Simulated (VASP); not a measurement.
**SnS2 (Berndtite-2T): Raman and infrared lines**

Wanted: which zone-centre modes of SnS2 (Berndtite-2T) show in Raman and infrared light. The cell is of the CdI2 type, one of the forms listed for this formula. The start is a cell from a database of measured crystal structures.

Method: LDA; plane waves and PAW (Sn_d, S), in the first sound run; inputs show where later runs differ, in VASP 6.6.1.

**Measured values to reproduce.**

For SnS2, trigonal, CdI2-type (bulk crystal, 300 K), “Relating chemical bonding to physical properties: The origin of unexpected isotropic properties in layered materials” (2018, arxiv:1807.00599) quotes earlier work: lattice constant a (a axis) 3.6456 ± 0.0004 Å [literature value quoted from an earlier structure determination]; lattice constant c (c axis) 5.8934 ± 0.0011 Å [literature value quoted from an earlier structure determination].

For SnS2, 2H-SnS2 (trigonal, CdI2 type) (bulk 2H-SnS2 from literature), “Low-Frequency Raman Spectroscopy of Few-Layer 2H-SnS2” (2018, arxiv:1807.02214) quotes earlier work: Raman mode (Eg, bulk) 205.5 cm⁻¹ [literature value quoted in the introduction]; Raman mode (A1g, bulk) 315 cm⁻¹ [literature value quoted in the introduction].

The database entry behind the starting cell differs from later determinations by our own check (c about 0.5 % short), so it need not match the best structure at ambient conditions.

**1. Set-up**

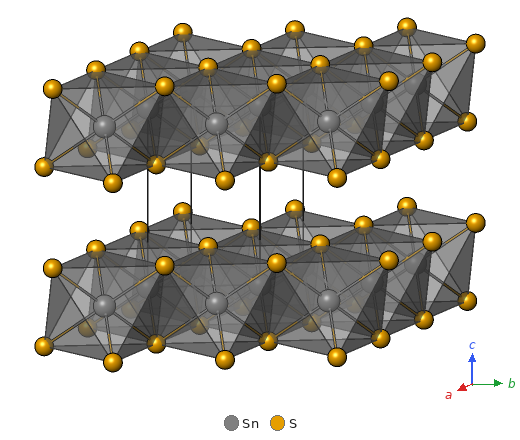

Start, viewed slightly off an axis; tin grey, sulfur orange. 2×2×1 cells are drawn. Some periodic images of atoms are drawn too.

Structure file:

```xyz
3
Lattice="3.6390 0.0000 0.0000 -1.8195 3.1515 0.0000 0.0000 0.0000 5.8680" Properties=species:S:1:pos:R:3 pbc="T T T"
Sn    0.0000    0.0000    0.0000
S     1.8195    1.0505    4.4010
S     0.0000    2.1010    1.4670
```

**2. Relaxation**

Cell and atoms are relaxed first, so that what follows belongs to a calculated equilibrium. The thresholds are tight because second derivatives come next.

Input file INCAR:

```
SYSTEM = SnS2
PREC = Accurate
ENCUT = 400
EDIFF = 1E-08
NELM = 100
ISMEAR = 0
SIGMA = 0.01
LREAL = .FALSE.
ALGO = Normal
GGA = CA
NBANDS = 19
LWAVE = .FALSE.
LCHARG = .FALSE.
KPAR = 2
IBRION = 2
NSW = 60
ISIF = 3
EDIFFG = -0.001
```

Input file POSCAR:

```
SnS2
1.0
    3.6390000000      0.0000000000      0.0000000000
   -1.8195000000      3.1514664444      0.0000000000
    0.0000000000      0.0000000000      5.8680000000
Sn S
1 2
Direct
    0.0000000000      0.0000000000      0.0000000000
    0.6666666667      0.3333333333      0.7500000000
    0.3333333333      0.6666666667      0.2500000000
```

Input file KPOINTS:

```
Automatic mesh
0
Gamma
8 8 5
0 0 0
```

The projector-augmented-wave data sets are Sn_d and S (PBE family, release 64).

Command:

```console
mpirun -np 2 vasp_std
```

What it wrote:

```text
[banner, memory and clock lines left out]
running    2 mpi-ranks, on    1 nodes
 distrk:  each k-point on    1 cores,    2 groups
 distr:  one band on    1 cores,    1 groups

 POSCAR found type information on POSCAR SnS
 POSCAR found :  2 types and       3 ions
|                                                                             |
|               ----> ADVICE to this user running VASP <----                  |
|                                                                             |
|     You enforced a specific xc type in the INCAR file but a different       |
|     [... a line on the potential file left out ...]
|     I HOPE YOU KNOW WHAT YOU ARE DOING!                                     |
|                                                                             |

 LDA part: xc-table for (Slater(with rela. corr.)+CA(PZ))
 , standard interpolation
 POSCAR, INCAR and KPOINTS ok, starting setup
 FFT: planning ... GRIDC
 FFT: planning ... GRID_SOFT
 FFT: planning ... GRID
 WAVECAR not read
 entering main loop
       N       E                     dE             d eps       ncg     rms          rms(c)
DAV:   1     0.184846077930E+03    0.18485E+03   -0.10831E+04  1543   0.139E+03
DAV:   2     0.498601772639E+01   -0.17986E+03   -0.17378E+03  1629   0.345E+02
DAV:   3    -0.149570961932E+02   -0.19943E+02   -0.19442E+02  1909   0.110E+02
DAV:   4    -0.156192892660E+02   -0.66219E+00   -0.66116E+00  1863   0.211E+01
DAV:   5    -0.156377780301E+02   -0.18489E-01   -0.18486E-01  2218   0.354E+00    0.815E+00
DAV:   6    -0.151801474455E+02    0.45763E+00   -0.94014E-01  2313   0.119E+01    0.559E+00
DAV:   7    -0.151409178903E+02    0.39230E-01   -0.25786E-01  2005   0.370E+00    0.151E+00
DAV:   8    -0.151369024771E+02    0.40154E-02   -0.24778E-02  2037   0.155E+00    0.652E-01
DAV:   9    -0.151364881742E+02    0.41430E-03   -0.18656E-03  1729   0.344E-01    0.130E-01
DAV:  10    -0.151364770068E+02    0.11167E-04   -0.26331E-04  1947   0.991E-02    0.652E-02
DAV:  11    -0.151364801024E+02   -0.30956E-05   -0.18746E-05  1699   0.283E-02    0.118E-02
DAV:  12    -0.151364802060E+02   -0.10359E-06   -0.11496E-06  2100   0.885E-03    0.592E-03
DAV:  13    -0.151364803230E+02   -0.11706E-06   -0.42527E-07  1823   0.493E-03    0.175E-03
DAV:  14    -0.151364803215E+02    0.15589E-08   -0.60465E-08  1744   0.156E-03
   1 F= -.15136480E+02 E0= -.15136480E+02  d E =-.151365E+02
 curvature:   0.00 expect dE= 0.000E+00 dE for cont linesearch  0.000E+00
 trial: gam= 0.00000 g(F)=  0.852E-04 g(S)=  0.202E-02 ort = 0.000E+00 (trialstep = 0.100E+01)
 search vector abs. value=  0.210E-02
 bond charge predicted
       N       E                     dE             d eps       ncg     rms          rms(c)
DAV:   1    -0.151543869974E+02   -0.17907E-01   -0.38911E-01  1969   0.951E+00    0.762E-01
DAV:   2    -0.151408768494E+02    0.13510E-01   -0.24469E-02  2005   0.263E+00    0.340E-01
DAV:   3    -0.151372333822E+02    0.36435E-02   -0.10910E-02  1990   0.163E+00    0.786E-02
DAV:   4    -0.151371704124E+02    0.62970E-04   -0.57530E-04  1592   0.231E-01    0.422E-02
DAV:   5    -0.151371220011E+02    0.48411E-04   -0.39432E-05  2264   0.620E-02    0.108E-02
DAV:   6    -0.151371190630E+02    0.29382E-05   -0.41488E-06  1742   0.225E-02    0.272E-03
DAV:   7    -0.151371189941E+02    0.68901E-07   -0.30622E-07  1835   0.438E-03    0.117E-03
DAV:   8    -0.151371189887E+02    0.53888E-08   -0.35063E-08  1557   0.166E-03
   2 F= -.15137119E+02 E0= -.15137119E+02  d E =-.638667E-03
[... from here on, the cycles between the ionic steps are left out ...]
   3 F= -.15137235E+02 E0= -.15137235E+02  d E =-.754559E-03
   4 F= -.15137966E+02 E0= -.15137966E+02  d E =-.731252E-03
   5 F= -.15139285E+02 E0= -.15139285E+02  d E =-.205017E-02
   6 F= -.15139443E+02 E0= -.15139443E+02  d E =-.220838E-02
   7 F= -.15140039E+02 E0= -.15140039E+02  d E =-.595794E-03
   8 F= -.15141178E+02 E0= -.15141178E+02  d E =-.173488E-02
   9 F= -.15140517E+02 E0= -.15140517E+02  d E =-.107378E-02
  10 F= -.15141416E+02 E0= -.15141416E+02  d E =-.197233E-02
  11 F= -.15141415E+02 E0= -.15141415E+02  d E =-.197190E-02
  12 F= -.15141426E+02 E0= -.15141426E+02  d E =-.112213E-04
  13 F= -.15141427E+02 E0= -.15141427E+02  d E =-.119450E-04
  14 F= -.15141432E+02 E0= -.15141432E+02  d E =-.503510E-05
  15 F= -.15141432E+02 E0= -.15141432E+02  d E =-.513957E-05
  16 F= -.15141432E+02 E0= -.15141432E+02  d E =-.513685E-05
  17 F= -.15141432E+02 E0= -.15141432E+02  d E =-.168709E-06
 trial-energy change:   -0.000000  1 .order   -0.000000   -0.000001    0.000000
 step:   0.7036(harm=  0.7945)  dis= 0.00000  next Energy=   -15.141432 (dE=-0.186E-06)
 bond charge predicted
       N       E                     dE             d eps       ncg     rms          rms(c)
DAV:   1    -0.151414326076E+02   -0.18629E-06   -0.49232E-06  1957   0.285E-02    0.287E-03
DAV:   2    -0.151414324747E+02    0.13290E-06   -0.40871E-07  1968   0.826E-03    0.120E-03
DAV:   3    -0.151414324320E+02    0.42709E-07   -0.98070E-08  1993   0.443E-03    0.431E-04
DAV:   4    -0.151414324277E+02    0.43428E-08   -0.78111E-09   778   0.103E-03
  18 F= -.15141432E+02 E0= -.15141432E+02  d E =-.181004E-06
 curvature:  -0.29 expect dE=-0.390E-07 dE for cont linesearch -0.347E-08
 trial: gam= 0.07116 g(F)=  0.155E-08 g(S)=  0.132E-06 ort = 0.848E-07 (trialstep = 0.913E+00)
 search vector abs. value=  0.149E-06
 reached required accuracy - stopping structural energy minimisation
```

Elapsed: 72 s, on 2 MPI ranks of Intel Xeon Platinum 8488C (Sapphire Rapids), shared host; peak memory 0.31 GiB.

The logs omit lines about the potential files and the build; timing stands in the text.

OUTCAR, selected parts (step 2):

```text
ion  position               nearest neighbor table
   1  0.000  0.000  0.000-   2 2.56   3 2.56   2 2.56   3 2.56   2 2.56   3 2.56
   2  0.667  0.333  0.750-   1 2.56   1 2.56   1 2.56
   3  0.333  0.667  0.250-   1 2.56   1 2.56   1 2.56

  LATTYP: Found a hexagonal cell.
 ALAT       =     3.6390000000
 C/A-ratio  =     1.6125309151

 Subroutine GETGRP returns: Found 12 space group operations
 (whereof 12 operations were pure point group operations)

The static configuration has the point symmetry D_3d.

 Found     40 irreducible k-points:

   k-points           NKPTS =     40   k-points in BZ     NKDIM =     40   number of bands    NBANDS=     19

   dimension x,y,z NGX =    24 NGY =   24 NGZ =   40
   dimension x,y,z NGXF=    48 NGYF=   48 NGZF=   80

   ENCUT  =  400.0 eV  29.40 Ry    5.42 a.u.   5.93  5.93  9.57*2*pi/ulx,y,z

   NELECT =      26.0000    total number of electrons

 k-points in reciprocal lattice and weights: Automatic mesh
   0.00000000  0.00000000  0.00000000       0.003
   0.12500000  0.00000000  0.00000000       0.019
   0.25000000  0.00000000  0.00000000       0.019
   0.37500000  0.00000000  0.00000000       0.019
   0.50000000  0.00000000  0.00000000       0.009
   0.12500000  0.12500000  0.00000000       0.019
   0.25000000  0.12500000  0.00000000       0.038
   0.37500000  0.12500000  0.00000000       0.038
   0.25000000  0.25000000  0.00000000       0.019
[...]
0.25000000  0.25000000  0.40000000       0.038
   0.37500000  0.25000000  0.40000000       0.038

 average (electrostatic) potential at core
       1-101.0723       2 -85.3820       3 -85.3820

 E-fermi :   5.1885

 k-point     1 :       0.0000    0.0000    0.0000
  band No.  band energies     occupation
    ...
      9       4.3060      2.00000
     10       4.3060      2.00000
     11       4.5580      2.00000
     12       4.5580      2.00000
     13       5.1410      2.00000
     14       6.7424      0.00000
     15       8.4174      0.00000
     16      10.3133      0.00000
     17      10.3133      0.00000
     18      14.0417      0.00000
    ...

 k-point     2 :       0.1250    0.0000    0.0000
  band No.  band energies     occupation
    ...
      9       2.9148      2.00000
     10       3.7304      2.00000
     11       3.9081      2.00000
     12       4.8186      2.00000
     13       5.1232      2.00000
     14       7.6132      0.00000
     15       9.1417      0.00000
     16      10.0312      0.00000
     17      10.6046      0.00000
     18      13.2348      0.00000
    ...

 k-point     3 :       0.2500    0.0000    0.0000
  band No.  band energies     occupation
    ...
      9       1.3301      2.00000
     10       2.6710      2.00000
     11       3.0083      2.00000
     12       4.8535      2.00000
     13       4.8538      2.00000
     14       7.5098      0.00000
     15       9.5032      0.00000
     16      10.9732      0.00000
     17      11.1399      0.00000
     18      11.9952      0.00000
    ...

  Total       -0.0000695     -0.0000695      0.0028626      0.0000000     -0.0000000      0.0000000
  in kB       -0.0017068     -0.0017068      0.0702825      0.0000000     -0.0000000      0.0000000
  external PRESSURE =       0.0222896 kB  Pullay stress =       0.0000000 kB

  energy-cutoff  :      400.00
  volume of cell :       65.26
      direct lattice vectors                 reciprocal lattice vectors
     3.635542048 -0.000000000  0.000000000     0.275062147  0.158807204 -0.000000000
    -1.817771024  3.148471770  0.000000000     0.000000000  0.317614409  0.000000000
     0.000000000 -0.000000000  5.700987833    -0.000000000 -0.000000000  0.175408198

 POSITION                                       TOTAL-FORCE (eV/Angst)
 -----------------------------------------------------------------------------------
     -0.00000      0.00000      0.00000        -0.000000     -0.000000      0.000000
      1.81777      1.04949      4.23277         0.000000     -0.000000      0.000127
     -0.00000      2.09898      1.46822        -0.000000      0.000000     -0.000127
 -----------------------------------------------------------------------------------
    total drift:                                0.000000     -0.000000     -0.000000

  FREE ENERGIE OF THE ION-ELECTRON SYSTEM (eV)
  ---------------------------------------------------
  free  energy   TOTEN  =       -15.1414324277 eV

  energy  without entropy=      -15.1414324277  energy(sigma->0) =      -15.14143243

 reached required accuracy - stopping structural energy minimisation

[... 3 further parts left out ...]
```

CONTCAR:

```
SnS2
   1.00000000000000
     3.6355420478010201   -0.0000000000000000    0.0000000000000000
    -1.8177710239005100    3.1484717699505236    0.0000000000000001
     0.0000000000000000   -0.0000000000000000    5.7009878329091030
  Sn              S
     1     2
Direct
     0.0000000000000000    0.0000000000000000    0.0000000000000000
     0.6666666667000030    0.3333333332999970    0.7424622841905897
     0.3333333332999970    0.6666666667000030    0.2575377158094103
```

The PAW data sets were made with PBE, though LDA sets exist; this is a small mismatch. The run keeps the 12 symmetry operations of its start, so it cannot find a distortion of lower symmetry.

Relaxation path:

| step | energy less that of the first step (eV) | largest force (eV/Å) | pressure (GPa) | volume (Å³) |
| --- | --- | --- | --- | --- |
| 1 | 0.0000 | 0.0297 | -0.49 | 67.30 |
| 2 | -0.0006 | 0.1134 | 0.29 | 66.64 |
| 3 | -0.0008 | 0.0896 | 0.06 | 66.82 |
| 4 | -0.0015 | 0.0686 | 0.05 | 66.65 |
| 5 | -0.0028 | 0.0053 | 0.03 | 66.16 |
| 6 | -0.0030 | 0.0261 | 0.02 | 65.92 |
| 7 | -0.0036 | 0.0232 | 0.01 | 65.80 |
| 8 | -0.0047 | 0.0142 | 0.01 | 65.44 |
| 9 | -0.0040 | 0.0032 | 0.06 | 64.71 |
| 10 | -0.0049 | 0.0059 | 0.03 | 65.19 |
| 11 | -0.0049 | 0.0057 | 0.04 | 65.18 |
| 12 | -0.0049 | 0.0072 | -0.01 | 65.24 |
| 13 | -0.0049 | 0.0076 | -0.03 | 65.25 |
| 14 | -0.0050 | 0.0009 | 0.00 | 65.26 |
| 15 | -0.0050 | 0.0002 | 0.00 | 65.26 |
| 16 | -0.0050 | 0.0005 | -0.01 | 65.26 |
| 17 | -0.0050 | 0.0000 | 0.01 | 65.25 |
| 18 | -0.0050 | 0.0001 | 0.00 | 65.26 |

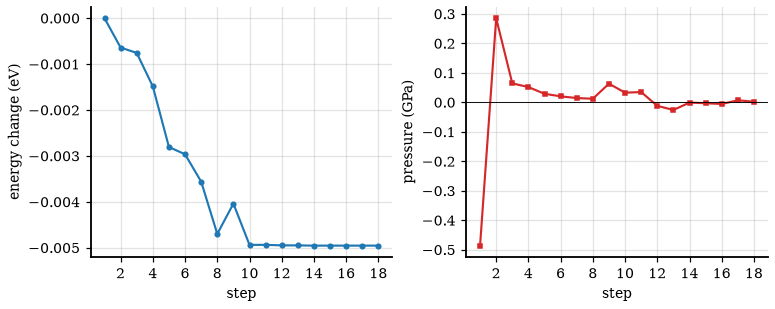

Energy and pressure along the relaxation.

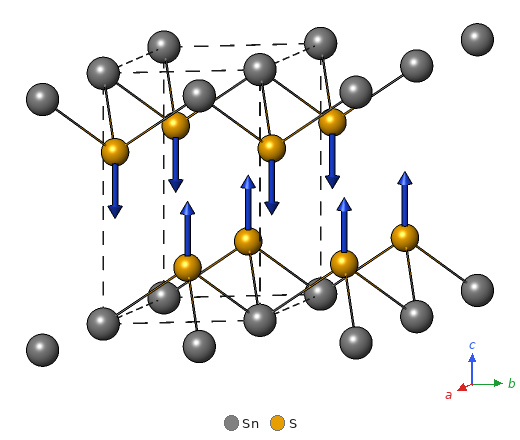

Displacements in the relaxation, exaggerated, measured against the changing cell; the longest in the cell stands for 0.04 Å. Bonds to atoms that aren't drawn are left out. 2×2×1 cells are drawn. Some periodic images of atoms are drawn too.

| conventional cell, symmetrised | before | after | change |
| --- | --- | --- | --- |
| a (Å) | 3.639 | 3.636 | -0.1 % |
| b (Å) | 3.639 | 3.636 | -0.1 % |
| c (Å) | 5.868 | 5.701 | -2.8 % |
| volume (Å³/atom) | 22.43 | 21.75 | -3.0 % |

The atoms that moved most (Å, as changes of fractional coordinates times the final cell):

| atom | dx | dy | dz | length |
| --- | --- | --- | --- | --- |
| S3 | 0.000 | 0.000 | 0.043 | 0.043 |
| S2 | 0.000 | 0.000 | -0.043 | 0.043 |

The relaxed structure:

```cif
data_structure
_symmetry_space_group_name_H-M 'P 1'
_symmetry_Int_Tables_number 1
_cell_length_a 3.6355
_cell_length_b 3.6355
_cell_length_c 5.7010
_cell_angle_alpha 90.000
_cell_angle_beta 90.000
_cell_angle_gamma 120.000
_cell_volume 65.26
loop_
_atom_site_label
_atom_site_type_symbol
_atom_site_fract_x
_atom_site_fract_y
_atom_site_fract_z
_atom_site_occupancy
Sn1 Sn 0.00000 0.00000 0.00000 1
S2 S 0.66667 0.33333 0.74246 1
S3 S 0.33333 0.66667 0.25754 1
```

Numbers from this step:

```
free energy (TOTEN) : -15.14 eV
Fermi energy        : 5.189 eV
pressure            : 0.002229 GPa
```

At LDA, with these data sets, the largest force is down to 1.3e-4 eV/Å, and the volume now lies -3.0 % from that of the session's start.

**3. Relaxation**

The volume changed, so the plane-wave basis no longer fits the cell; a second relaxation starts from a basis rebuilt for the new cell, with the mesh that the input shows.

INCAR is that of step 2.

Input file POSCAR:

```
SnS2
1.0
    3.6355420478      0.0000000000      0.0000000000
   -1.8177710239      3.1484717700      0.0000000000
    0.0000000000      0.0000000000      5.7009878329
Sn S
1 2
Direct
    0.0000000000      0.0000000000      0.0000000000
    0.6666666667      0.3333333333      0.7424622842
    0.3333333333      0.6666666667      0.2575377158
```

KPOINTS is that of step 2.

Command:

```console
mpirun -np 2 vasp_std
```

What it wrote:

```text
[banner, memory and clock lines left out]
running    2 mpi-ranks, on    1 nodes
[...]
[... a notice as in an earlier step ...]

 LDA part: xc-table for (Slater(with rela. corr.)+CA(PZ))
 , standard interpolation
 POSCAR, INCAR and KPOINTS ok, starting setup
[...]
entering main loop
       N       E                     dE             d eps       ncg     rms          rms(c)
DAV:   1     0.183956231556E+03    0.18396E+03   -0.10806E+04  1554   0.140E+03
DAV:   2     0.472947930813E+01   -0.17923E+03   -0.17293E+03  1646   0.353E+02
DAV:   3    -0.149766746613E+02   -0.19706E+02   -0.19298E+02  1870   0.110E+02
DAV:   4    -0.156198833711E+02   -0.64321E+00   -0.64217E+00  1846   0.210E+01
[...]
DAV:  12    -0.151408693846E+02   -0.14112E-06   -0.11093E-06  2112   0.881E-03    0.597E-03
DAV:  13    -0.151408694855E+02   -0.10090E-06   -0.37658E-07  1862   0.482E-03    0.185E-03
DAV:  14    -0.151408694847E+02    0.78080E-09   -0.51357E-08  1700   0.144E-03
   1 F= -.15140869E+02 E0= -.15140869E+02  d E =-.151409E+02
[...]
reached required accuracy - stopping structural energy minimisation
```

The job ended after 8.2 s (2 MPI ranks; peak memory 0.29 GiB).

Parts of OUTCAR (step 3):

```text
  Total       -0.0017192     -0.0017192     -0.0010293      0.0000000      0.0000000      0.0000000
  in kB       -0.0422113     -0.0422113     -0.0252724      0.0000000      0.0000000      0.0000000
  external PRESSURE =      -0.0365650 kB  Pullay stress =       0.0000000 kB

 POSITION                                       TOTAL-FORCE (eV/Angst)
 -----------------------------------------------------------------------------------
      0.00000      0.00000      0.00000        -0.000000      0.000000      0.000000
      1.81777      1.04949      4.23277         0.000000      0.000000      0.000009
     -0.00000      2.09898      1.46822        -0.000000     -0.000000     -0.000009
 -----------------------------------------------------------------------------------
    total drift:                               -0.000000      0.000000      0.000000

  FREE ENERGIE OF THE ION-ELECTRON SYSTEM (eV)
  ---------------------------------------------------
  free  energy   TOTEN  =       -15.1408694847 eV

  energy  without entropy=      -15.1408694847  energy(sigma->0) =      -15.14086948

[... 2 parts as in an earlier step ...]

[... 2 further parts left out ...]
[key lines of the parts left out:]
E-fermi :   5.1886
```

Little changed from the start: no atom moved by 0.005 Å and no cell edge by 0.1 %.

Numbers from this step:

- pressure: -0.003657 GPa

The forces stay under 1e-4 eV/Å, and the volume now lies -3.0 % from that of the session's start.

(Part 1 of 5 ends here.)

[Lines on the potential files, build, host, timing and source positions are cut from VASP's logs without a mark.]

[Logs are printed without paths, hosts, clocks, repeated set-up lines and the standing remarks that a program may print on its own settings, such as how far it seeks lower states.]

[Hosts, paths, dates, database ids (printed as entryN), source tags and the programs' standing remarks are cut or masked in the printed files.]
